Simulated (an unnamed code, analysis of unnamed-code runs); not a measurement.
# ScOF (P2_1/c): V_F, q = 0, part 2 of 2

How does the lattice of ScOF (P2_1/c) respond to V_F at charge 0, and which states lie at the filling edge? The model is a cell of 48 host atoms with 1 F taken out.

unnamed code; plane-wave PAW DFT, PBEsol; relaxation and single points of a defect supercell.

So far: The structure; Relaxation, PBEsol.

## 3. Single point

Level of this step: plane-wave PAW DFT, PBEsol; single point of a neutral defect supercell on the structure relaxed with PBEsol (unnamed code).

This run also reports how far each state near the gap is spread, and the spin density at the nuclei.

q0_M1.point/input.yaml reads:

```yaml
crystal:
  checkpoint: "../q0_M1.relax_smeared.run"
  host: checkpoint
basis:
  ecutwfc: 420
  xc_grid: 2
hamiltonian:
  xc: pbesol
kpoints:
  mp_grid: { grid: [1, 1, 1] }
magnetization:
  spin_polarized: true
  initial_magnetization: 1
  spin_locking: { lock_magnetization: hard }
scf:
  occupations: { method: fermi_dirac, width: 0.01 }
  max_iter: 60
output:
  forces: true
  eigenvalues: true
  charged_corrections:
    epsilon: [[3.33, 0.0, -0.09], [0.0, 4.06, 0.0], [-0.09, 0.0, 3.96]]
    static_epsilon: [[9.23, 0.0, -0.78], [0.0, 15.47, 0.0], [-0.78, 0.0, 14.34]]
    defect_position: [0.493161, 0.800897, 0.634998]
  eigenstates: { localisation: true }
  populations: true
  efg: {}
  band_densities: [{ bands: [v1, v1] }, { bands: [c1, c1] }]
  write_density: true
  write_potential: true
  volumetric_format: npy
  elf: true
checkpoint:
  read: "../q0_M1.relax_smeared.run"
  write: "../q0_M1.point.run"
  compress: false
  write_wavefunctions: false
  write_every: 100000
```

Run with:

```
$ dft run input.yaml --threads 4 --pin off --max-ram 7536MiB --backend cpu --events-out ev --progress --plain --runs-dir out
```

Numbers of over 12 decimals in the logs are rounded to 6 here.

The log of the run:

```text
[...]
crystal.checkpoint: the structure is that of <dir>, a `relax` run, at its step 6: its result, under pbesol at a charge of 0 e; 47 atoms read, 0 with a starting moment; crystal.structure_sha256 for this input is
[...]
Crystal: 47 atoms, lattice volume = 542.398 Å³
Basis set: ecut = 420 eV, 10587 PW (Γ), exchange–correlation on 128×120×128 points (8 copies of the dense FFT grid, shifted against one another)
Bands: 236, of which v1, the nominal top of the filled ones, is band 189 counted from 1 (188 counted from 0)
Symmetry: 1 space group operations
[...]
k-points: 1
[...]
Starting moments: Σ|m| = 1 μB on 47 of 47 sites; this step starts from the density that it was given
[...]
SCF iter   1: F=—  HF=-54856.245809 eV  |F-HF|=—  |Δ(HF+E_count)|=         —  Δρ=9.04e-7 (↑9.04e-7 ↓7.51e-7)  dr2=2.04e-8  dr2_m=3.24e-10  M=1.000 μB ∫|m|=1.036 μB  β_m=0.30  ethr=1.71e-11  ⟨swp⟩=7.0  Hψ=1231  notcnv=0
[...]
SCF iter   2: F=-54856.245809 eV  HF=-54856.245809 eV  |F-HF|=1.93e-9  |Δ(HF+E_count)|=   1.57e-9  Δρ=5.62e-7 (↑5.62e-7 ↓4.94e-7)  dr2=7.76e-9  dr2_m=1.20e-10  M=1.000 μB ∫|m|=1.036 μB  ethr=5.41e-12  ⟨swp⟩=8.5  Hψ=2047  notcnv=0
SCF 1 converged in 2 iterations: F = -54856.245809 eV  dr2 = 7.76e-9
[...]
SCF converged after 2 iterations
Magnetization: 1.0000 μB (189.0000 up, 188.0000 down)
Absolute magnetization: 1.0380 μB (∫|ρ↑−ρ↓|, with the PAW one-centre terms)
[...]
Per-site moments (μB) at R_I (Å): [(0.066822, 0.848996), (0.00226483, 0.847967), (0.000803062, 0.849843), [... 44 left out ...]
Free energy (F): -54856.245809 eV
[...]
Internal energy: -54856.245809 eV  (E = F + TS)
E sigma→0 (E₀):  -54856.245809 eV
Fermi energy:    11.251052 (↑ 11.352699, ↓ 9.524300) eV
[...]
--- Forces (eV/Å), atoms counted from 1 ---
  atom   1  Sc     0.00071055    -0.00093559     0.00025662
  atom   2  Sc    -0.00017062     0.00028788    -0.00144509
  [... 8 atoms left out ...]
  atom  11  Sc    -0.00085137     0.00036647    -0.00066376
  [... 2 atoms left out ...]
  atom  14  Sc     0.00146623    -0.00017974    -0.00032204
  [... 6 atoms left out ...]
  atom  21  O      0.00114402    -0.00004077     0.00053171
  [... 5 atoms left out ...]
  atom  27  O      0.00000909     0.00086510     0.00049896
  [... 9 atoms left out ...]
  atom  37  F      0.00022917    -0.00011264     0.00011383
  [... 1 atom left out ...]
  atom  39  F      0.00051637    -0.00015387     0.00048745
  [... 3 atoms left out ...]
  atom  43  F     -0.00035282    -0.00018916     0.00027569
  [... 1 atom left out ...]
  atom  45  F      0.00010455     0.00010018     0.00049583
  atom  46  F     -0.00009016     0.00009612    -0.00039925
  [... 1 atom left out ...]
  max |Σ_I F_I| component: 8.79e-6 eV/Å
--- PAW observables at the nuclei: V_zz in 10²¹ V/m², potentials from the cell's mean, atoms counted from 1 ---
  atom   1  Sc V_zz =    -2.661614   η = 0.7508   by run symmetry: allowed
            electrostatic potential = -2368.966299 V   contact ρ = 48427.395018 e/Å³   contact ρ_s (e/Å³): all electrons +0.323062, valence +0.427337
  [... 18 lines on atoms farther from the defect left out ...]
  atom  11  Sc V_zz =    +3.488951   η = 0.3090   by run symmetry: allowed
[...]
atom  14  Sc V_zz =    +3.523492   η = 0.4015   by run symmetry: allowed
[...]
atom  21  O  V_zz =    -0.951933   η = 0.5562   by run symmetry: allowed
[...]
atom  27  O  V_zz =    +0.721198   η = 0.1222   by run symmetry: allowed
[...]
atom  37  F  V_zz =    +3.701769   η = 0.9908   by run symmetry: allowed
[...]
atom  39  F  V_zz =    -3.732292   η = 0.9203   by run symmetry: allowed
[...]
atom  43  F  V_zz =    -4.305029   η = 0.7428   by run symmetry: allowed
[...]
atom  45  F  V_zz =    -3.944523   η = 0.7926   by run symmetry: allowed
[...]
atom  46  F  V_zz =    -3.653074   η = 0.8887   by run symmetry: allowed
[...]
--- Band table (eV) ---
[...]
--- Löwdin populations: 47 sites ---
  site symbol       q [e]    m [muB]
     0     Sc      9.8915     0.2196
     1     Sc      9.7853     0.0046
  [... 8 atoms left out ...]
    10     Sc      9.9220     0.3039
  [... 2 atoms left out ...]
    13     Sc      9.9053     0.2480
  [... 6 atoms left out ...]
    20      O      6.6737     0.0005
  [... 5 atoms left out ...]
    26      O      6.6739    -0.0003
  [... 9 atoms left out ...]
    36      F      7.4788     0.0052
  [... 1 atom left out ...]
    38      F      7.4780     0.0026
  [... 3 atoms left out ...]
    42      F      7.4704     0.0033
  [... 1 atom left out ...]
    44      F      7.4773     0.0044
    45      F      7.4763     0.0062
  [... 1 atom left out ...]
  spilling = 0.002980 (of n_electrons = 377.000000)
--- Band densities, each state counted as filled ---
  window                                       electrons  max residual (eV)  cut levels
  bands: [v1, v1]                    1.000000 + 1.000000             7.8e-5           0
  bands: [c1, c1]                    1.000000 + 1.000000             3.1e-5           0
```

Wall time 12 s (4 threads of Intel Xeon Platinum 8488C (Sapphire Rapids), shared host); peak memory 1.1 GiB.

States next to the filling edge at the first k-point, on the run's own zero (eigenstates.tsv). The participation number counts the atoms that a state is spread over, of 47; bands count from 0.

```
spin  band  energy (eV)  occupation  participation  largest share on  share
down   182        7.130        1.00           18.4               O29   0.09
down   183        7.133        1.00           21.0               O25   0.07
down   184        7.207        1.00           15.5               O27   0.10
down   185        7.222        1.00           15.1               O21   0.11
down   186        7.284        1.00           16.0               O32   0.09
down   187        7.293        1.00           16.2               O23   0.10
down   188       11.752        0.00           11.0              Sc11   0.18
down   189       11.989        0.00           20.7               Sc8   0.09
down   190       12.021        0.00           23.2              Sc13   0.08
down   191       12.057        0.00           22.3               Sc2   0.08
down   192       12.244        0.00           24.1               Sc7   0.08
  up   183        7.129        1.00           20.4               O25   0.08
  up   184        7.203        1.00           15.4               O27   0.09
  up   185        7.219        1.00           14.9               O21   0.11
  up   186        7.281        1.00           15.8               O32   0.09
  up   187        7.291        1.00           15.9               O23   0.10
  up   188       10.750        1.00            7.7              Sc11   0.24
  up   189       11.956        0.00           22.7              Sc12   0.07
  up   190       11.978        0.00           23.9              Sc14   0.08
  up   191       12.036        0.00           22.0              Sc11   0.08
  up   192       12.197        0.00           22.7              Sc11   0.09
  up   193       12.251        0.00           17.1              Sc14   0.12
```

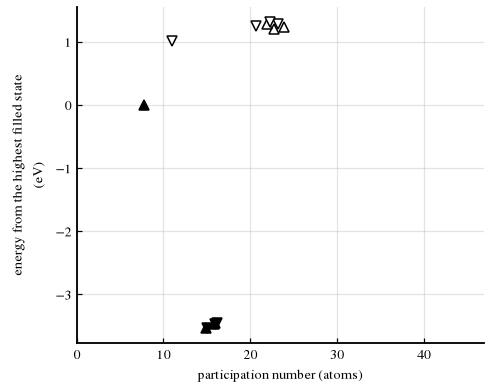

States next to the filling edge at the first k-point: energy against spread. Filled marks are occupied, open marks empty; triangles up and down are the spins.

Under PBEsol at the zone centre alone, the highest filled state is spin up, spread over 8 of 47 atoms, and the lowest empty one, 1.00 eV above it, is spin down, spread over 11 of 47 atoms.

Löwdin populations of the atoms near the centre, and their excess over far atoms of the same element, which can also hold differences between inequivalent host sites (the log counts sites from 0):

```
atom  distance from the centre (Å)  electrons  excess
Sc11                          2.14      9.922   0.136
Sc14                          2.22      9.905   0.119
 Sc1                          2.28      9.891   0.105
 O21                          2.46      6.674   0.002
 F43                          2.51      7.470  -0.008
 F46                          2.68      7.476  -0.002
 F39                          2.73      7.478   0.000
 F45                          2.73      7.477  -0.001
```

The largest moments in the atoms' spheres: Sc11 0.09, Sc14 0.07, Sc1 0.07, F46 0.01, F37 0.01, F43 0.01 μB.

Isotropic hyperfine couplings from the contact spin densities (Fermi contact term with core polarisation, no dipolar part), the largest:

```
atom  isotope  distance from the centre (Å)  contact spin density (e/Å³)  A (MHz)
Sc11     45Sc                          2.14                        0.818    131.8
 F46      19F                          2.68                        0.178    111.0
 F45      19F                          2.73                        0.166    103.3
Sc14     45Sc                          2.22                        0.526     84.8
 F39      19F                          2.73                        0.131     81.6
 F43      19F                          2.51                        0.119     74.5
 F37      19F                          2.77                        0.111     69.5
 Sc1     45Sc                          2.28                        0.323     52.1
 F33      19F                          5.12                       0.0796     49.7
 Sc5     45Sc                          4.09                        0.136     22.0
```

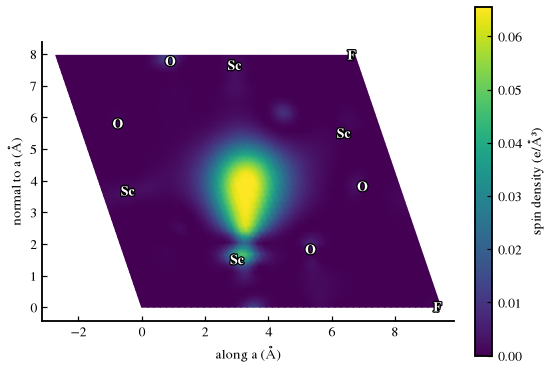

Spin density in the ab plane at fractional z = 0.635, through the centre, with atoms of Sc and O and F within 0.45 Å of it.

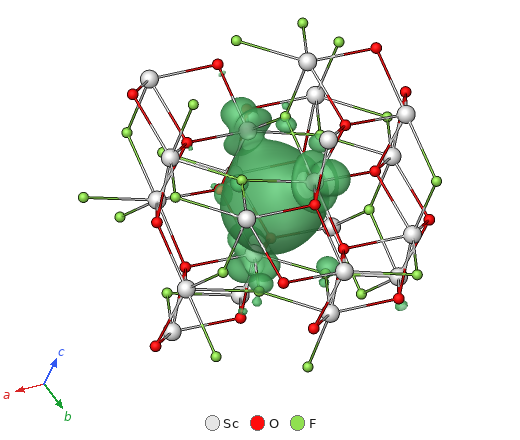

Surface of spin density = 0.013 e/Å³, which holds about 70 % of the integral of its size. Atoms within 5.5 Å of the centre are drawn.

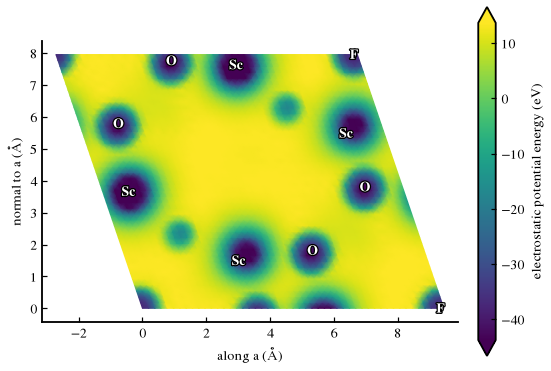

Electrostatic potential energy in the ab plane at fractional z = 0.635, through the centre, with atoms of Sc and O and F within 0.45 Å of it. With pseudopotentials it is smooth inside the atoms' cores, unlike the true potential.

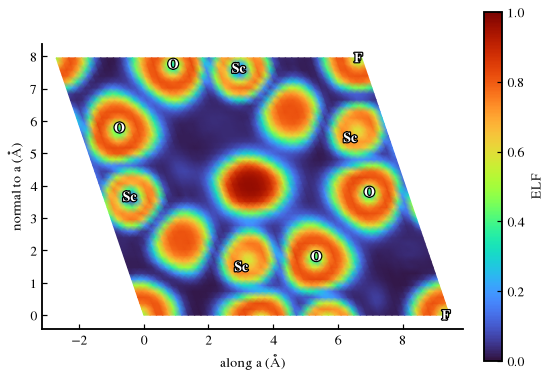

ELF in the ab plane at fractional z = 0.635, through the centre, with atoms of Sc and O and F within 0.45 Å of it. It is the smooth field of the valence electrons, not physical close to the nuclei.

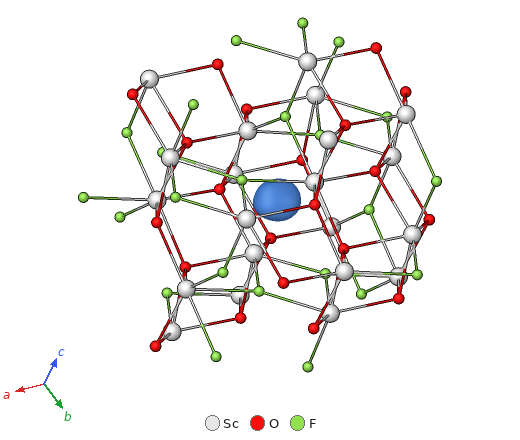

Surface of ELF = 0.85. Atoms within 5.5 Å of the centre are drawn.

From the caveats of place-levels on the PBEsol run of this state at the zone centre alone, each cut to its opening words:

- charge 0 (1 μB): its only k-point is the zone centre, where a defect's energies can be off by tenths of an eV or more
- charge 0 (1 μB): its displacements don't fall off away from the defect: farther atoms stand 0.014 Å off the host's places
- charge 0 (1 μB): flagged: stability check not made

## 4. Results

```
charge                                                                 : 0
total moment                                                           : 1.00 μB, locked in the input
energy gained in the first finished relaxation of this state as set up : 1.82 eV, from the randomly displaced start
largest displacement from the ideal sites                              : 0.09 Å
atoms nearest to the centre                                            : Sc 2.14, Sc 2.22, Sc 2.28, O 2.46, F 2.51, F 2.68, F 2.73, F 2.73 Å
highest filled state at the first k-point                              : spin up, spread over 8 of 47 atoms
lowest empty state at the first k-point                                : 1.00 eV above it, spin down, spread over 11 of 47 atoms
largest contact hyperfine coupling                                     : 132 MHz (45Sc, Sc11)
```

**Reading.** At charge 0 the cell relaxes by 1.82 eV from its start (a figure that depends in part on that start) in its first finished relaxation; after the last one (PBEsol) atoms stand up to 0.09 Å from the ideal sites; at the first k-point the highest filled state is spread over 8 of 47 atoms and the lowest empty one lies 1.00 eV above it. place-levels (PBEsol) holds charge 0 at 1 μB. The energy fell by 1.816 eV from the randomly displaced start; against the sites as typed, O21 ends farthest off, by 0.09 Å, once the mean shift is taken out. Limits: sampling at the zone centre alone can move energies of charged and open-shell states by tenths of an eV or more in cells of this size; the images are only 8.4 Å apart; PBEsol makes the gap too small and tends to spread out bound carriers.

[Logs are printed without paths, hosts, clocks, repeated set-up lines and the standing remarks that a program may print on its own settings, such as how far it seeks lower states.]

[Hosts, paths, dates, database ids (printed as entryN), source tags and the programs' standing remarks are cut or masked in the printed files.]

[A defect's name tells the site on which it was built; relaxed atoms can leave that site.]

[For some hosts the program warned that the k-mesh of the response run may be too coarse for force constants and the static dielectric constant; such warnings are not shown here.]
